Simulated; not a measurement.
**W: 5 runs along one coordinate**

System: W (2 atoms in the cell).
Method: DFT PBEsol, scalar-relativistic, plane waves, PAW, PAW set soft_1, no spin polarisation.

The 5 runs differ only in the geometry, by a shift of atoms along one path in a fixed cell. The shift s is measured from run 3: W2 moves along the Cartesian direction (0.00, 1.00, 0.00), and W1 with it in fixed proportion. The structure derives from an entry of the Crystallography Open Database.

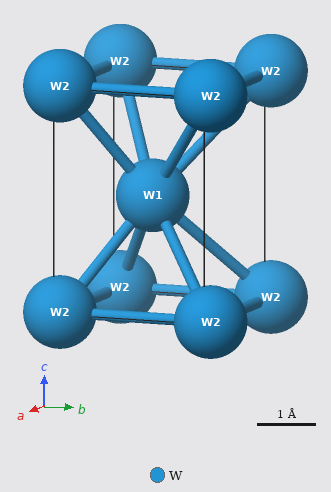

Figure 1. The structure of run 3 (ball-and-stick view of the cell of the calculation, seen slightly off an axis; atoms are numbered from 1 in the order of the input). An atom can appear more than once, as a periodic image.

## Input of run 3
```yaml
crystal:
  lattice:
    - [0.0, -1.9991269216, -1.9991269216]
    - [0.0, 1.9991269216, -1.9991269216]
    - [3.9982538432, 0.0, 0.0]
  atoms:
    - { symbol: W, position: [0.5303132329, 0.4696867671, 0.4931970302] }
    - { symbol: W, position: [-0.0303132329, 0.0303132329, 0.0068029698] }
basis:
  ecutwfc: 420
kpoints:
  mp_grid: { grid: [16, 16, 12] }
hamiltonian:
  xc: pbesol
  pseudopotentials: { kind: paw, paw: { folder: soft_1 } }
scf:
  occupations: { method: gaussian, width: 0.15 }
output:
  forces: true
  stress: true
  eigenvalues: true
```

Command:
```bash
dft run input.yaml --threads 2 --pin off --max-ram 4096MiB --backend cpu --events-out ev --progress --plain --runs-dir out
```

Run 2 differs from it as follows:
```diff
-    - { symbol: W, position: [0.5303132329, 0.4696867671, 0.4931970302] }
-    - { symbol: W, position: [-0.0303132329, 0.0303132329, 0.0068029698] }
+    - { symbol: W, position: [0.5202088219, 0.4797911781, 0.4931970302] }
+    - { symbol: W, position: [-0.0202088219, 0.0202088219, 0.0068029698] }
```

## Results, with one run withheld

```csv
run,shift s of W2 (Å),"free energy per atom, from the lowest run given (meV)",pressure (GPa),force along the path (eV/Å)
1,−0.0808,0.00,0.74,−0.573
2,−0.0404,?,?,?
3,0.0000,46.17,3.76,−1.722
4,0.0404,87.06,6.38,−2.348
5,0.0808,142.50,9.67,−3.189
```

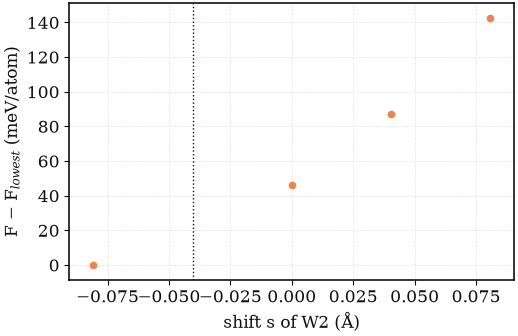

Figure 2. Free energy per atom of the runs given; the dotted line marks run 2.

What should run 2 give?

A quadratic polynomial in the coordinate, fitted to the 4 runs given, misses them by at most 0.58 meV per atom. With x = s − 0.0101, it reads F = 55.017 + 958.73 x + 3897.5 x² (meV per atom). At run 2 it gives 16.54 meV per atom, and the run itself gives 17.29. The slope of the fit gives a force −dF/ds of −1.130 eV/Å along the path (summed over the atoms that move), and the printed forces give −1.140 eV/Å. The fit has no minimum inside this range. The fit misses that run by 0.75 meV per atom.

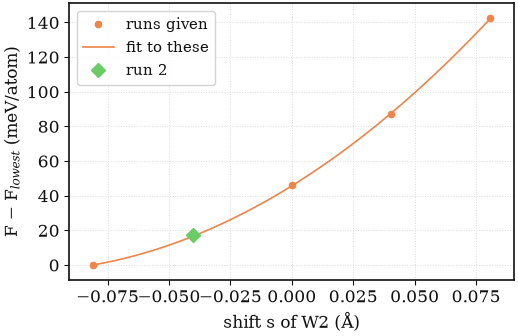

Figure 3. The fit and the withheld run.

## Output, shortened to warnings, some set-up lines, iterations and results (run 2)
```
Warning: [file] the record states the generating functional pbe (its physics header spells it `PBE`), which answers neither for hamiltonian.xc's functional nor for the pbesol family's — results may be inconsistent (PPs are generated against a specific XC)
Basis set: ecut = 420 eV, 633 PW (Γ), exchange–correlation on 40×40×54 points (8 copies of the dense FFT grid, shifted against one another)
Symmetry: 4 space group operations
k-points: 826 of 3072
Initial density: superposition of atomic densities (chi_scale 0.1, normalization cell)
[...]
SCF iter   1: F=—  HF=-20514.528835 eV  |F-HF|=—  |Δ(HF+E_count)|=         —  Δρ=5.87e-2  dr2=1.03e0  ethr=3.10e-3  ⟨swp⟩=4.9  Hψ=58915  notcnv=0
SCF iter   2: F=—  HF=-20514.264239 eV  |F-HF|=—  |Δ(HF+E_count)|=   2.65e-1  Δρ=3.58e-2  dr2=3.78e-1  ethr=3.10e-3  ⟨swp⟩=2.0  Hψ=24431  notcnv=0  defer=45
SCF iter   3: F=—  HF=-20514.116714 eV  |F-HF|=—  |Δ(HF+E_count)|=   1.48e-1  Δρ=1.67e-3  dr2=9.80e-4  ethr=1.35e-3  ⟨swp⟩=2.9  Hψ=27684  notcnv=0  defer=45
SCF iter   4: F=—  HF=-20514.117267 eV  |F-HF|=—  |Δ(HF+E_count)|=   5.53e-4  Δρ=1.25e-3  dr2=1.56e-3  ethr=3.50e-6  ⟨swp⟩=2.0  Hψ=24677  notcnv=0  defer=45
SCF iter   5: F=—  HF=-20514.116812 eV  |F-HF|=—  |Δ(HF+E_count)|=   4.55e-4  Δρ=2.44e-4  dr2=4.54e-5  ethr=3.50e-6  ⟨swp⟩=2.1  Hψ=22097  notcnv=0  defer=45
SCF iter   6: F=—  HF=-20514.116794 eV  |F-HF|=—  |Δ(HF+E_count)|=   1.80e-5  Δρ=3.66e-5  dr2=1.98e-7  ethr=1.62e-7  ⟨swp⟩=2.0  Hψ=20825  notcnv=0  defer=45
SCF iter   7: F=-20514.116794 eV  HF=-20514.116794 eV  |F-HF|=3.78e-9  |Δ(HF+E_count)|=   4.38e-8  Δρ=9.13e-6  dr2=6.33e-9  ethr=3.57e-10  ⟨swp⟩=5.2  Hψ=63671  notcnv=0
SCF 1 converged in 7 iterations: F = -20514.116794 eV  dr2 = 6.33e-9
SCF converged after 7 iterations
Free energy (F): -20514.116794 eV
Harris-Foulkes:  -20514.116794 eV  (|F-HF|=3.78e-9)
Internal energy: -20514.091049 eV  (E = F + TS)
E sigma→0 (E₀):  -20514.103922 eV
Entropy (-TS):   -0.025745 eV (-12.872 meV/atom)
Fermi energy:    21.587724 eV
--- Per-component energies (eV) ---
  E_band       = -175.307959
  E_kinetic    = 845.154067
  E_local      = -1110.343981  (includes V_loc(G=0)·N_el)
  E_nonlocal   = -45.073250
  E_hartree    = 463.439183
  E_xc         = -531.943032
  E_vxc        = -462.376933  (∫ρ·V_xc dr)
  E_paw        = -16902.810578  (= ΣΔE_a)
  E_vpaw       = -329.545211  (= ΣTr[D̂ρ^β])
  E_aug_tail   = 0.000306  (compensation charges beyond the density's cutoff)
  E_ewald      = -3232.957480
  E_core_change = 0.443715  (= ΣΔE_core)
  E_smearing   = -0.025745  (= −TS)
  E_closure    = -0.000000  (closes the sum)
  Σ components = -20514.116794   (vs F -20514.116794, Δ=0.00e0)
--- Forces (eV/Å), atoms counted from 1 ---
  atom   1  W      0.78793789     0.56989103     0.00000000
  atom   2  W     -0.78793789    -0.56989103     0.00000000
  max |Σ_I F_I| component: 0.00e0 eV/Å
--- Stress (GPa, compression-positive) ---
        2.295467      -1.946440       0.000000
       -1.946440      -0.147308       0.000000
        0.000000       0.000000       3.467524
  P = ⅓ Tr σ = 1.8719 GPa (18.719 kbar)
```

Warnings of the run: the PAW datasets were made with another functional. Spin–orbit coupling is left out, which matters for W.

Cost: 5 timed runs behind this (PBEsol single point; inputs of 2 atoms) took 20 to 25 s of wall time each (median 20 s), on 2 threads of Arm Neoverse N1. The hosts were shared, and the program was a development build.
